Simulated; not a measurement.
Consider Cu3Pd.

The calculation's input:

```
crystal:
  lattice:
    - [3.69497828, 0.0, 0.0]
    - [0.0, 3.69497828, 0.0]
    - [0.0, 0.0, 3.69497828]
  atoms:
    - { symbol: Cu, position: [0.0, 0.5, 0.5] }
    - { symbol: Cu, position: [0.5, 0.0, 0.5] }
    - { symbol: Cu, position: [0.5, 0.5, 0.0] }
    - { symbol: Pd, position: [0.0, 0.0, 0.0] }
basis:
  ecutwfc: 420
kpoints:
  mp_grid: { grid: [12, 12, 12] }
hamiltonian:
  xc: pbe
scf:
  occupations: { method: gaussian, width: 0.1 }
output:
  forces: true
  stress: true
  eigenvalues: true
  populations: true
  write_density: true
  write_potential: true
  elf: true
  volumetric_format: npy
```

Launched as:

```sh
dft run input.yaml --threads 1 --pin off --max-ram 1331MiB --backend cpu --events-out ev --progress --plain --runs-dir out
```

Below, planes, directions and counts refer to the conventional cell (a = 3.69 Å, b = 3.69 Å, c = 3.69 Å, α = 90.00°, β = 90.00°, γ = 90.00°).

Space group Pm-3m; changed on purpose from its base cell (strained and moved within a subgroup); computed pressure about 3 GPa in this cell; computed without spin polarisation.

The calculation used an electronic-structure code, DFT PBE, scalar-relativistic, plane waves, PAW.

Q: What will maps of the valence pseudo-density and electron localisation function show?

A: Cu–Cu (2.61 Å): the density is about 0.24 e/Å³ at the midpoint; the ELF is about 0.20 at the midpoint (no localised pair shows between them).
Cu–Pd (2.61 Å): ρ is about 0.31 e/Å³ halfway; the ELF is about 0.20 at the midpoint: no localised pair shows between them.

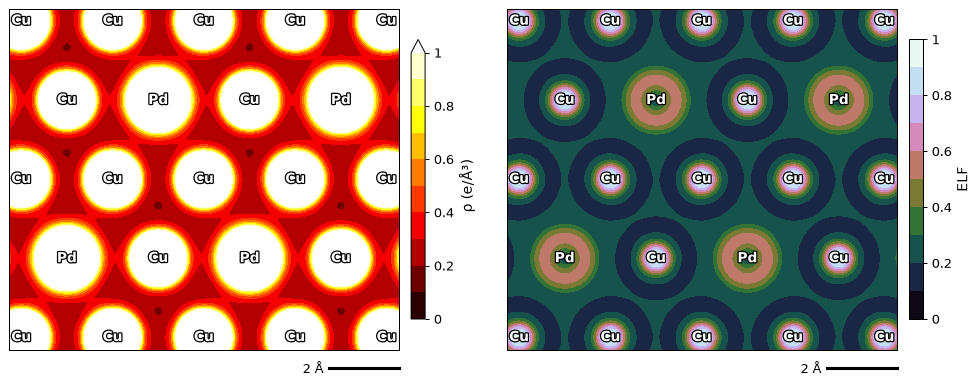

Computed valence pseudo-density and electron localisation function on the (111) plane of the conventional cell, in this order. 

The PBE single point behind this (4 atoms in its input) took 21 s of wall time on one thread (processor not recorded). The program was a development build.
